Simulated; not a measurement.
# Thermal expansion of KI

KI in the cubic space group Fm3̄m; a = 6.817 Å. Computed with LDA phonons from the program in the quasi-harmonic approximation.

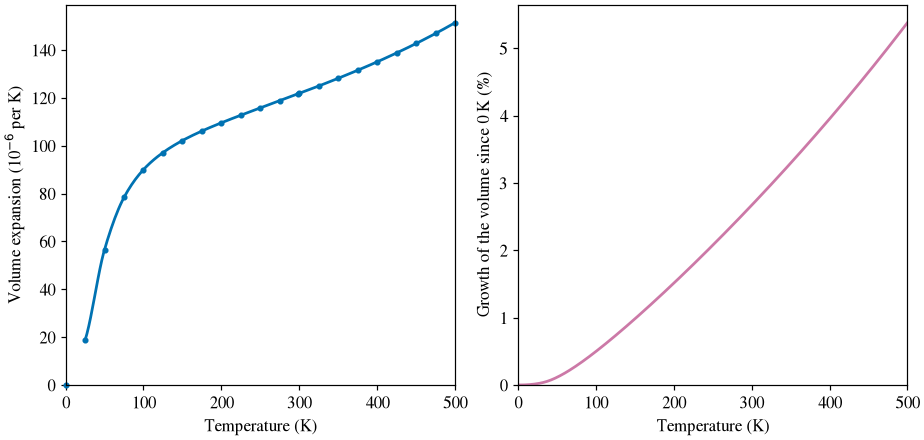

At 300 K the volume grows by 121.8 × 10⁻⁶ per kelvin, which is 40.6 × 10⁻⁶ for a length. From 0 to 500 K the volume grows by 5.38 % in all. The quasi-harmonic approximation behind this lets the phonons depend on the volume and on nothing else, which fails near melting.

Cost of the run (DFPT phonons and thermal expansion, LDA, KI, 2 atoms, k-mesh 8×8×8, cutoff 487.2 eV, q-mesh 4×4×4): 11 min of wall time on 8 threads of Arm Neoverse V1, shared host.
